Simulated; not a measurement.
# SiN+ (singlet): RKS PBE0, RPA-PBE over a scan of the distance Si1–N2, 6-31G

Aim: run SiN+ (singlet) with these functionals over a scan of the distance Si1–N2, and hold them against the top wave-function level at the same points.

The runs use an electronic-structure code, Gaussian basis; 6-31G, all electrons in the functionals, frozen cores in the correlation of double hybrids and RPA.

The runs, in order: RKS PBE0, RPA-PBE, at 1.271 Å; 1.375 Å; 1.558 Å; 1.689 Å; 1.926 Å; 2.126 Å; 2.508 Å; 2.853 Å; 3.342 Å; 4.194 Å; 5.269 Å.

23 further runs of the same task are left out: 3 for a known fault of the program, 16 that didn't finish, 4 set aside as unsound or not needed.

## 1. The geometry

The geometry derives from a PBE0/def2-TZVP stationary point (not a proven minimum). One bond is set to the value named and the two fragments are kept rigid.

2 atoms, charge 1, spin multiplicity 1.

Atoms are counted from 1 here; the program's logs count them from 0.

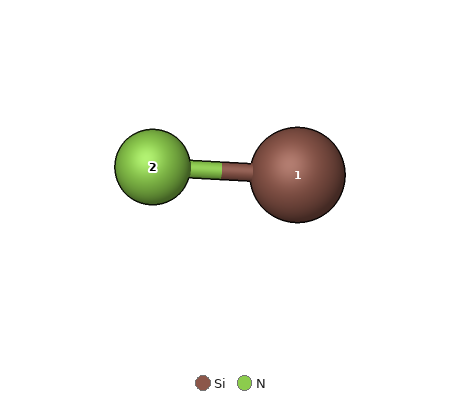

The structure; silicon brown, nitrogen green; atoms are numbered from 1 in the order of the file.

No dispersion term is added.

The geometry shown and the zero of energy belong to the point 1.558 Å. The yardstick, FCI, and other wave-function levels (R restricted, U unrestricted, valence and pair active spaces) come from earlier runs.

## 2. RKS PBE0, 1.271 Å

Input file in.yaml:

```yaml
crystal:
  periodic: [false, false, false]
  atoms:
    - {symbol: Si, position_ang: [0.000000, 0.000000, 0.000000]}
    - {symbol: N, position_ang: [0.000000, 0.000000, 1.271000]}
basis:
  gaussian: {orbitals: 6-31G}
total_charge: 1
hamiltonian: {xc: {name: PBE0}}
```

On the command line:

```sh
$ dft run in.yaml --threads 1 --pin off --events-out ev --progress --plain --max-ram 2393MiB
```

Output:

```text
Functional definition: PBE0
  name "PBE0"
  cite "Adamo & Barone, J. Chem. Phys. 110, 6158 (1999) doi:10.1063/1.478522"
  cite "Perdew, Burke & Ernzerhof, Phys. Rev. Lett. 77, 3865 (1996) doi:10.1103/PhysRevLett.77.3865"
  parent pbe
  parameter a = 0.25
  parameter kappa = 0.804
  parameter beta = 0.06672455060314922
  exchange = (1 - a)*pbe_x(kappa = kappa, mu = beta*pi^2/3) + a*exact_x
  correlation = pbe_c(beta = beta)
275 factors; integrals over basis functions are off by at most 6.2e-5 eV
mean field evaluation 1: about -9298.4675 eV, gradient 1.2e2 eV
mean field evaluation 2: about -9196.6643 eV, gradient 1.6e2 eV
mean field evaluation 4: about -9340.3410 eV, gradient 8.3e0 eV
mean field evaluation 8: about -9340.5719 eV, gradient 3.4e-1 eV
mean field -9340.57458285 eV, -343.2597846511 hartree, gradient 6.6e-5 eV, S^2 0.000000; 0 other end points of the search recorded, 0 dependent functions left out
reference -9340.57460237 eV, -343.2597853683 hartree; 10, 10 occupied and 12, 12 virtual orbitals, 275 factors
Total energy: -9340.57460237 eV, -343.2597853683 hartree
```

Run time: 0.27 s. Hardware: 1 thread of Intel Xeon Platinum 8488C, shared host.

## 3. RKS PBE0, 1.375 Å

Input file in.yaml:

```yaml
crystal:
  periodic: [false, false, false]
  atoms:
    - {symbol: Si, position_ang: [0.000000, 0.000000, 0.000000]}
    - {symbol: N, position_ang: [0.000000, 0.000000, 1.375000]}
basis:
  gaussian: {orbitals: 6-31G}
total_charge: 1
hamiltonian: {xc: {name: PBE0}}
```

Launched as before.

Output:

```text
Functional definition: PBE0
  name "PBE0"
  cite "Adamo & Barone, J. Chem. Phys. 110, 6158 (1999) doi:10.1063/1.478522"
  cite "Perdew, Burke & Ernzerhof, Phys. Rev. Lett. 77, 3865 (1996) doi:10.1103/PhysRevLett.77.3865"
  parent pbe
  parameter a = 0.25
  parameter kappa = 0.804
  parameter beta = 0.06672455060314922
  exchange = (1 - a)*pbe_x(kappa = kappa, mu = beta*pi^2/3) + a*exact_x
  correlation = pbe_c(beta = beta)
275 factors; integrals over basis functions are off by at most 7.8e-5 eV
mean field evaluation 1: about -9301.5414 eV, gradient 1.2e2 eV
mean field evaluation 2: about -9193.5725 eV, gradient 1.5e2 eV
mean field evaluation 4: about -9342.7113 eV, gradient 1.7e1 eV
mean field evaluation 8: about -9343.3794 eV, gradient 6.0e-1 eV
mean field -9343.38074696 eV, -343.3629092798 hartree, gradient 5.1e-5 eV, S^2 0.000000; 0 other end points of the search recorded, 0 dependent functions left out
reference -9343.38076676 eV, -343.3629100075 hartree; 10, 10 occupied and 12, 12 virtual orbitals, 275 factors
Total energy: -9343.38076676 eV, -343.3629100075 hartree
```

It took 0.36 s on 1 thread of Intel Xeon Platinum 8488C, shared host.

## 4. RKS PBE0, 1.558 Å

Input file in.yaml:

```yaml
crystal:
  periodic: [false, false, false]
  atoms:
    - {symbol: Si, position_ang: [0.000000, 0.000000, 0.000000]}
    - {symbol: N, position_ang: [0.000000, 0.000000, 1.557600]}
basis:
  gaussian: {orbitals: 6-31G}
total_charge: 1
hamiltonian: {xc: {name: PBE0}}
```

Launched as before.

Output:

```text
Functional definition: PBE0
  name "PBE0"
  cite "Adamo & Barone, J. Chem. Phys. 110, 6158 (1999) doi:10.1063/1.478522"
  cite "Perdew, Burke & Ernzerhof, Phys. Rev. Lett. 77, 3865 (1996) doi:10.1103/PhysRevLett.77.3865"
  parent pbe
  parameter a = 0.25
  parameter kappa = 0.804
  parameter beta = 0.06672455060314922
  exchange = (1 - a)*pbe_x(kappa = kappa, mu = beta*pi^2/3) + a*exact_x
  correlation = pbe_c(beta = beta)
272 factors; integrals over basis functions are off by at most 1.0e-4 eV
mean field evaluation 1: about -9302.6412 eV, gradient 1.2e2 eV
mean field evaluation 2: about -9181.4200 eV, gradient 1.5e2 eV
mean field evaluation 4: about -9343.6784 eV, gradient 2.6e1 eV
mean field evaluation 8: about -9345.1915 eV, gradient 3.1e-1 eV
mean field evaluation 16: about -9345.1917 eV, gradient 7.5e-6 eV
mean field -9345.19171207 eV, -343.4294610201 hartree, gradient 7.4e-6 eV, S^2 0.000000; 1 other end points of the search recorded, 0 dependent functions left out
reference -9345.19173239 eV, -343.4294617667 hartree; 10, 10 occupied and 12, 12 virtual orbitals, 272 factors
Total energy: -9345.19173239 eV, -343.4294617667 hartree
```

Run time: 0.27 s. Hardware: 1 thread of Intel Xeon Platinum 8488C, shared host.

## 5. RKS PBE0, 1.689 Å

Input file in.yaml:

```yaml
crystal:
  periodic: [false, false, false]
  atoms:
    - {symbol: Si, position_ang: [0.000000, 0.000000, 0.000000]}
    - {symbol: N, position_ang: [0.000000, 0.000000, 1.689000]}
basis:
  gaussian: {orbitals: 6-31G}
total_charge: 1
hamiltonian: {xc: {name: PBE0}}
```

Launched as before.

Output (excerpt; [...] marks lines left out):

```text
Functional definition: PBE0
  name "PBE0"
  cite "Adamo & Barone, J. Chem. Phys. 110, 6158 (1999) doi:10.1063/1.478522"
  cite "Perdew, Burke & Ernzerhof, Phys. Rev. Lett. 77, 3865 (1996) doi:10.1103/PhysRevLett.77.3865"
  parent pbe
[...]
272 factors; integrals over basis functions are off by at most 1.1e-4 eV
[...]
mean field -9345.26073834 eV, -343.4319976886 hartree, gradient 1.4e-5 eV, S^2 0.000000; 4 other end points of the search recorded, 0 dependent functions left out
reference -9345.26075796 eV, -343.4319984098 hartree; 10, 10 occupied and 12, 12 virtual orbitals, 272 factors
Total energy: -9345.26075796 eV, -343.4319984098 hartree
```

Wall time 0.51 s (1 thread of Intel Xeon Platinum 8488C, shared host).

From 1.558 Å: -6.7 kJ/mol.

## 6. RKS PBE0, 1.926 Å

Input file in.yaml:

```yaml
crystal:
  periodic: [false, false, false]
  atoms:
    - {symbol: Si, position_ang: [0.000000, 0.000000, 0.000000]}
    - {symbol: N, position_ang: [0.000000, 0.000000, 1.926000]}
basis:
  gaussian: {orbitals: 6-31G}
total_charge: 1
hamiltonian: {xc: {name: PBE0}}
```

Same command.

Output (excerpt; [...] marks lines left out):

```text
Functional definition: PBE0
  name "PBE0"
  cite "Adamo & Barone, J. Chem. Phys. 110, 6158 (1999) doi:10.1063/1.478522"
  cite "Perdew, Burke & Ernzerhof, Phys. Rev. Lett. 77, 3865 (1996) doi:10.1103/PhysRevLett.77.3865"
  parent pbe
[...]
272 factors; integrals over basis functions are off by at most 1.2e-4 eV
[...]
mean field -9345.49532102 eV, -343.4406184433 hartree, gradient 1.5e-5 eV, S^2 0.000000; 4 other end points of the search recorded, 0 dependent functions left out
reference -9345.49533980 eV, -343.4406191332 hartree; 10, 10 occupied and 12, 12 virtual orbitals, 272 factors
Total energy: -9345.49533980 eV, -343.4406191332 hartree
```

Run time: 0.78 s. Hardware: 1 thread of Intel Xeon Platinum 8488C, shared host.

From 1.558 Å: -29.3 kJ/mol.

## 7. RKS PBE0, 2.126 Å

Input file in.yaml:

```yaml
crystal:
  periodic: [false, false, false]
  atoms:
    - {symbol: Si, position_ang: [0.000000, 0.000000, 0.000000]}
    - {symbol: N, position_ang: [0.000000, 0.000000, 2.126000]}
basis:
  gaussian: {orbitals: 6-31G}
total_charge: 1
hamiltonian: {xc: {name: PBE0}}
```

Same command.

Output (excerpt; [...] marks lines left out):

```text
Functional definition: PBE0
  name "PBE0"
  cite "Adamo & Barone, J. Chem. Phys. 110, 6158 (1999) doi:10.1063/1.478522"
  cite "Perdew, Burke & Ernzerhof, Phys. Rev. Lett. 77, 3865 (1996) doi:10.1103/PhysRevLett.77.3865"
  parent pbe
[...]
272 factors; integrals over basis functions are off by at most 1.5e-4 eV
[...]
mean field -9345.19909206 eV, -343.4297322296 hartree, gradient 1.9e-5 eV, S^2 0.000000; 3 other end points of the search recorded, 0 dependent functions left out
reference -9345.19911041 eV, -343.4297329042 hartree; 10, 10 occupied and 12, 12 virtual orbitals, 272 factors
Total energy: -9345.19911041 eV, -343.4297329042 hartree
```

Wall time 0.54 s (1 thread of Intel Xeon Platinum 8488C, shared host).

From 1.558 Å: -0.7 kJ/mol.

## 8. RKS PBE0, 2.508 Å

Input file in.yaml:

```yaml
crystal:
  periodic: [false, false, false]
  atoms:
    - {symbol: Si, position_ang: [0.000000, 0.000000, 0.000000]}
    - {symbol: N, position_ang: [0.000000, 0.000000, 2.508000]}
basis:
  gaussian: {orbitals: 6-31G}
total_charge: 1
hamiltonian: {xc: {name: PBE0}}
```

The command is unchanged.

Output (excerpt; [...] marks lines left out):

```text
Functional definition: PBE0
  name "PBE0"
  cite "Adamo & Barone, J. Chem. Phys. 110, 6158 (1999) doi:10.1063/1.478522"
  cite "Perdew, Burke & Ernzerhof, Phys. Rev. Lett. 77, 3865 (1996) doi:10.1103/PhysRevLett.77.3865"
  parent pbe
[...]
272 factors; integrals over basis functions are off by at most 1.6e-4 eV
[...]
mean field -9344.03603616 eV, -343.3869907138 hartree, gradient 1.5e-5 eV, S^2 0.000000; 3 other end points of the search recorded, 0 dependent functions left out
reference -9344.03605485 eV, -343.3869914008 hartree; 10, 10 occupied and 12, 12 virtual orbitals, 272 factors
Total energy: -9344.03605485 eV, -343.3869914008 hartree
```

It took 0.72 s on 1 thread of Intel Xeon Platinum 8488C, shared host.

From 1.558 Å: +111.5 kJ/mol.

## 9. RKS PBE0, 2.853 Å

Input file in.yaml:

```yaml
crystal:
  periodic: [false, false, false]
  atoms:
    - {symbol: Si, position_ang: [0.000000, 0.000000, 0.000000]}
    - {symbol: N, position_ang: [0.000000, 0.000000, 2.853000]}
basis:
  gaussian: {orbitals: 6-31G}
total_charge: 1
hamiltonian: {xc: {name: PBE0}}
```

Same command.

Output (excerpt; [...] marks lines left out):

```text
Functional definition: PBE0
  name "PBE0"
  cite "Adamo & Barone, J. Chem. Phys. 110, 6158 (1999) doi:10.1063/1.478522"
  cite "Perdew, Burke & Ernzerhof, Phys. Rev. Lett. 77, 3865 (1996) doi:10.1103/PhysRevLett.77.3865"
  parent pbe
[...]
272 factors; integrals over basis functions are off by at most 2.0e-4 eV
[...]
mean field -9342.97332559 eV, -343.3479368207 hartree, gradient 5.4e-6 eV, S^2 0.000000; 3 other end points of the search recorded, 0 dependent functions left out
reference -9342.97334439 eV, -343.3479375116 hartree; 10, 10 occupied and 12, 12 virtual orbitals, 272 factors
Total energy: -9342.97334439 eV, -343.3479375116 hartree
```

Run time: 0.72 s. Hardware: 1 thread of Intel Xeon Platinum 8488C, shared host.

From 1.558 Å: +214.0 kJ/mol.

## 10. RKS PBE0, 3.342 Å

Input file in.yaml:

```yaml
crystal:
  periodic: [false, false, false]
  atoms:
    - {symbol: Si, position_ang: [0.000000, 0.000000, 0.000000]}
    - {symbol: N, position_ang: [0.000000, 0.000000, 3.342000]}
basis:
  gaussian: {orbitals: 6-31G}
total_charge: 1
hamiltonian: {xc: {name: PBE0}}
```

The command is unchanged.

Output (excerpt; [...] marks lines left out):

```text
Functional definition: PBE0
  name "PBE0"
  cite "Adamo & Barone, J. Chem. Phys. 110, 6158 (1999) doi:10.1063/1.478522"
  cite "Perdew, Burke & Ernzerhof, Phys. Rev. Lett. 77, 3865 (1996) doi:10.1103/PhysRevLett.77.3865"
  parent pbe
[...]
272 factors; integrals over basis functions are off by at most 1.8e-4 eV
[...]
mean field -9341.84917866 eV, -343.3066251830 hartree, gradient 1.4e-5 eV, S^2 0.000000; 6 other end points of the search recorded, 0 dependent functions left out
reference -9341.84919720 eV, -343.3066258644 hartree; 10, 10 occupied and 12, 12 virtual orbitals, 272 factors
Total energy: -9341.84919720 eV, -343.3066258644 hartree
```

It took 0.93 s on 1 thread of Intel Xeon Platinum 8488C, shared host.

From 1.558 Å: +322.5 kJ/mol.

## 11. RKS PBE0, 4.194 Å

Input file in.yaml:

```yaml
crystal:
  periodic: [false, false, false]
  atoms:
    - {symbol: Si, position_ang: [0.000000, 0.000000, 0.000000]}
    - {symbol: N, position_ang: [0.000000, 0.000000, 4.194000]}
basis:
  gaussian: {orbitals: 6-31G}
total_charge: 1
hamiltonian: {xc: {name: PBE0}}
```

Same command.

Output (excerpt; [...] marks lines left out):

```text
Functional definition: PBE0
  name "PBE0"
  cite "Adamo & Barone, J. Chem. Phys. 110, 6158 (1999) doi:10.1063/1.478522"
  cite "Perdew, Burke & Ernzerhof, Phys. Rev. Lett. 77, 3865 (1996) doi:10.1103/PhysRevLett.77.3865"
  parent pbe
[...]
272 factors; integrals over basis functions are off by at most 3.1e-4 eV
[...]
mean field -9340.87929431 eV, -343.2709825905 hartree, gradient 4.8e-6 eV, S^2 0.000000; 3 other end points of the search recorded, 0 dependent functions left out
reference -9340.87931531 eV, -343.2709833622 hartree; 10, 10 occupied and 12, 12 virtual orbitals, 272 factors
Total energy: -9340.87931531 eV, -343.2709833622 hartree
```

Wall time 0.39 s (1 thread of Intel Xeon Platinum 8488C, shared host).

From 1.558 Å: +416.1 kJ/mol.

## 12. RKS PBE0, 5.269 Å

Input file in.yaml:

```yaml
crystal:
  periodic: [false, false, false]
  atoms:
    - {symbol: Si, position_ang: [0.000000, 0.000000, 0.000000]}
    - {symbol: N, position_ang: [0.000000, 0.000000, 5.269000]}
basis:
  gaussian: {orbitals: 6-31G}
total_charge: 1
hamiltonian: {xc: {name: PBE0}}
```

The command is unchanged.

Output (excerpt; [...] marks lines left out):

```text
Functional definition: PBE0
  name "PBE0"
  cite "Adamo & Barone, J. Chem. Phys. 110, 6158 (1999) doi:10.1063/1.478522"
  cite "Perdew, Burke & Ernzerhof, Phys. Rev. Lett. 77, 3865 (1996) doi:10.1103/PhysRevLett.77.3865"
  parent pbe
[...]
272 factors; integrals over basis functions are off by at most 1.6e-4 eV
[...]
mean field -9340.48107285 eV, -343.2563482217 hartree, gradient 5.0e-7 eV, S^2 0.000000; 6 other end points of the search recorded, 0 dependent functions left out
reference -9340.48109437 eV, -343.2563490127 hartree; 10, 10 occupied and 12, 12 virtual orbitals, 272 factors
Total energy: -9340.48109437 eV, -343.2563490127 hartree
```

Run time: 1.1 s. Hardware: 1 thread of Intel Xeon Platinum 8488C, shared host.

From 1.558 Å: +454.5 kJ/mol.

## 13. RPA-PBE, 1.271 Å

Input file in.yaml:

```yaml
crystal:
  periodic: [false, false, false]
  atoms:
    - {symbol: Si, position_ang: [0.000000, 0.000000, 0.000000]}
    - {symbol: N, position_ang: [0.000000, 0.000000, 1.271000]}
basis:
  gaussian: {orbitals: 6-31G}
total_charge: 1
magnetization: {spin_polarized: true, initial_magnetization: 0}
hamiltonian: {xc: {name: PBE}}
correlation: {method: rpa, electrons: outside_noble_gas}
```

Same command.

Output (excerpt; [...] marks lines left out):

```text
Functional definition: PBE
  name "PBE"
  cite "Perdew, Burke & Ernzerhof, Phys. Rev. Lett. 77, 3865 (1996) doi:10.1103/PhysRevLett.77.3865"
  parent pbe
[...]
275 factors; integrals over basis functions are off by at most 6.2e-5 eV
[...]
mean field -9340.56995323 eV, -343.2596145154 hartree, gradient 1.9e-6 eV, S^2 0.382222; 8 other end points of the search recorded, 0 dependent functions left out
6 core orbitals not correlated: weight in the atoms' cores, before any rotation towards them, 0.999 or more for the frozen orbitals, at most 0.001 for the correlated occupied ones
reference -9322.51083535 eV, -342.5959541742 hartree; 4, 4 occupied and 12, 12 virtual orbitals, 275 factors
Total energy: -9329.58871283 eV, -342.8560613742 hartree
```

Run time: 2 s. Hardware: 1 thread of Intel Xeon Platinum 8488C, shared host.

From the report: ⟨S²⟩ of the determinant 0.382 (pure singlet: 0.00).

## 14. RPA-PBE, 1.375 Å

Changes to in.yaml since step 13:

```diff
@@ -4,3 +4,3 @@
     - {symbol: Si, position_ang: [0.000000, 0.000000, 0.000000]}
-    - {symbol: N, position_ang: [0.000000, 0.000000, 1.271000]}
+    - {symbol: N, position_ang: [0.000000, 0.000000, 1.375000]}
 basis:
```

The command is unchanged.

Output (excerpt; [...] marks lines left out):

```text
Functional definition: PBE
  name "PBE"
  cite "Perdew, Burke & Ernzerhof, Phys. Rev. Lett. 77, 3865 (1996) doi:10.1103/PhysRevLett.77.3865"
  parent pbe
[...]
275 factors; integrals over basis functions are off by at most 7.8e-5 eV
[...]
mean field -9343.44391635 eV, -343.3652307123 hartree, gradient 1.7e-6 eV, S^2 0.427232; 14 other end points of the search recorded, 0 dependent functions left out
6 core orbitals not correlated: weight in the atoms' cores, before any rotation towards them, 1.000 or more for the frozen orbitals, at most 0.000 for the correlated occupied ones
reference -9324.69785279 eV, -342.6763255827 hartree; 4, 4 occupied and 12, 12 virtual orbitals, 275 factors
Total energy: -9332.63115631 eV, -342.9678691099 hartree
```

Run time: 2.7 s. Hardware: 1 thread of Intel Xeon Platinum 8488C, shared host.

From the report: ⟨S²⟩ of the determinant 0.427 (pure singlet: 0.00).

## 15. RPA-PBE, 1.558 Å

Changes to in.yaml since step 14:

```diff
@@ -4,3 +4,3 @@
     - {symbol: Si, position_ang: [0.000000, 0.000000, 0.000000]}
-    - {symbol: N, position_ang: [0.000000, 0.000000, 1.375000]}
+    - {symbol: N, position_ang: [0.000000, 0.000000, 1.557600]}
 basis:
```

Same command.

Output (excerpt; [...] marks lines left out):

```text
Functional definition: PBE
  name "PBE"
  cite "Perdew, Burke & Ernzerhof, Phys. Rev. Lett. 77, 3865 (1996) doi:10.1103/PhysRevLett.77.3865"
  parent pbe
[...]
272 factors; integrals over basis functions are off by at most 1.0e-4 eV
[...]
mean field -9345.74192426 eV, -343.4496809453 hartree, gradient 1.1e-6 eV, S^2 0.869646; 18 other end points of the search recorded, 0 dependent functions left out
6 core orbitals not correlated: weight in the atoms' cores, before any rotation towards them, 1.000 or more for the frozen orbitals, at most 0.000 for the correlated occupied ones
reference -9327.67017449 eV, -342.7855563907 hartree; 4, 4 occupied and 12, 12 virtual orbitals, 272 factors
Total energy: -9334.91788564 eV, -343.0519048627 hartree
```

Wall time 6.5 s (1 thread of Intel Xeon Platinum 8488C, shared host).

From the report: ⟨S²⟩ of the determinant 0.870 (pure singlet: 0.00). The determinant is far from a pure spin state, so its energy mixes those of several spin states (harmless only where they are near-degenerate, as at dissociation).

## 16. RPA-PBE, 1.689 Å

Changes to in.yaml since step 15:

```diff
@@ -4,3 +4,3 @@
     - {symbol: Si, position_ang: [0.000000, 0.000000, 0.000000]}
-    - {symbol: N, position_ang: [0.000000, 0.000000, 1.557600]}
+    - {symbol: N, position_ang: [0.000000, 0.000000, 1.689000]}
 basis:
```

Launched as before.

Output (excerpt; [...] marks lines left out):

```text
Functional definition: PBE
  name "PBE"
  cite "Perdew, Burke & Ernzerhof, Phys. Rev. Lett. 77, 3865 (1996) doi:10.1103/PhysRevLett.77.3865"
  parent pbe
[...]
272 factors; integrals over basis functions are off by at most 1.1e-4 eV
[...]
mean field -9346.24018110 eV, -343.4679915462 hartree, gradient 1.1e-6 eV, S^2 1.007871; 20 other end points of the search recorded, 0 dependent functions left out
6 core orbitals not correlated: weight in the atoms' cores, before any rotation towards them, 1.000 or more for the frozen orbitals, at most 0.000 for the correlated occupied ones
reference -9328.66843914 eV, -342.8222419399 hartree; 4, 4 occupied and 12, 12 virtual orbitals, 272 factors
Total energy: -9335.50545392 eV, -343.0734975988 hartree
```

Wall time 7.5 s (1 thread of Intel Xeon Platinum 8488C, shared host).

From the report: ⟨S²⟩ of the determinant 1.008 (pure singlet: 0.00). The determinant is far from a pure spin state, so its energy mixes those of several spin states (harmless only where they are near-degenerate, as at dissociation).

From 1.558 Å: -56.7 kJ/mol.

## 17. RPA-PBE, 1.926 Å

Changes to in.yaml since step 16:

```diff
@@ -4,3 +4,3 @@
     - {symbol: Si, position_ang: [0.000000, 0.000000, 0.000000]}
-    - {symbol: N, position_ang: [0.000000, 0.000000, 1.689000]}
+    - {symbol: N, position_ang: [0.000000, 0.000000, 1.926000]}
 basis:
```

The command is unchanged.

Output (excerpt; [...] marks lines left out):

```text
Functional definition: PBE
  name "PBE"
  cite "Perdew, Burke & Ernzerhof, Phys. Rev. Lett. 77, 3865 (1996) doi:10.1103/PhysRevLett.77.3865"
  parent pbe
[...]
272 factors; integrals over basis functions are off by at most 1.2e-4 eV
[...]
mean field -9346.35164097 eV, -343.4720876211 hartree, gradient 3.7e-7 eV, S^2 1.000000; 14 other end points of the search recorded, 0 dependent functions left out
6 core orbitals not correlated: weight in the atoms' cores, before any rotation towards them, 1.000 or more for the frozen orbitals, at most 0.000 for the correlated occupied ones
reference -9329.62699462 eV, -342.8574682041 hartree; 4, 4 occupied and 12, 12 virtual orbitals, 272 factors
Total energy: -9335.77841338 eV, -343.0835286738 hartree
```

It took 3.9 s on 1 thread of Intel Xeon Platinum 8488C, shared host.

From the report: ⟨S²⟩ of the determinant 1.000 (pure singlet: 0.00). The determinant is far from a pure spin state, so its energy mixes those of several spin states (harmless only where they are near-degenerate, as at dissociation).

From 1.558 Å: -83.0 kJ/mol.

[end of part 1 of 2]
